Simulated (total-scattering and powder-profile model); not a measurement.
# Reading crystallite size from peak widths: CoNi₂Se₄

CoNi₂Se₄, monoclinic, space group Cm (No. 8); a = 11.991 Å, b = 3.632 Å, c = 6.165 Å and β = 120.1° (computed by DFT). The lines were simulated for Cu Kα₁ radiation with everything equal but the crystallites: large ones, ones of 20 nm and 5 nm, and ones with a microstrain of 0.2 %. The left panel shows the shape that the simulation gives one line, without its neighbours; the right one shows the widths of all lines.

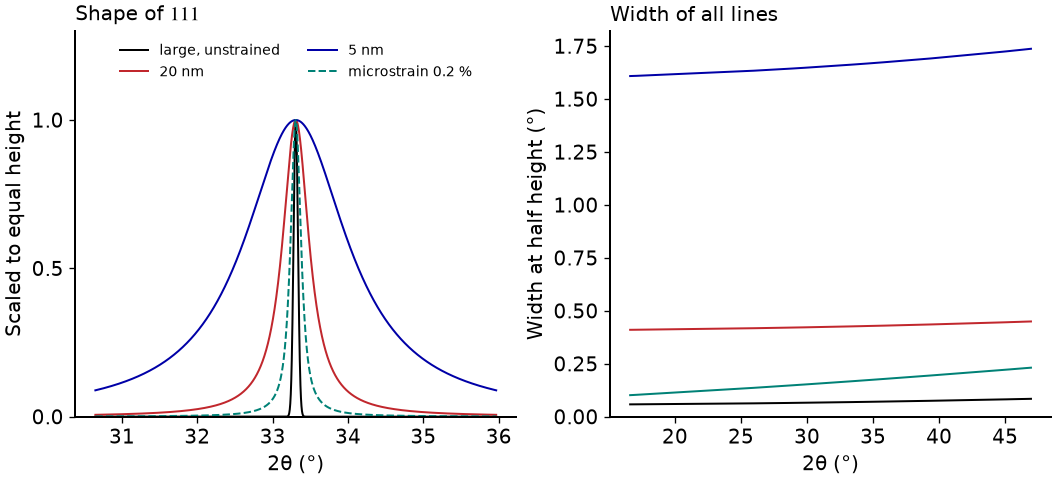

(111) at 33.3° is 0.069° wide for large, unstrained crystallites, which is the instrument's share, and 1.662° for crystallites of 5 nm. Scherrer's formula D = 0.9λ/(β cos θ), with the difference of 1.593° as β, gives 5.2 nm, close to the 5 nm put in. Microstrain, a spread of the lattice constants, broadens lines by 4ε tan θ and so acts most at high angles (0.102° to 0.231° wide over this range at 0.2 %), while the size broadens them by 1/cos θ, nearly evenly at low angles. That difference tells the two apart. The structure is taken as given: this run doesn't tell whether it is the form that the compound takes at room conditions.
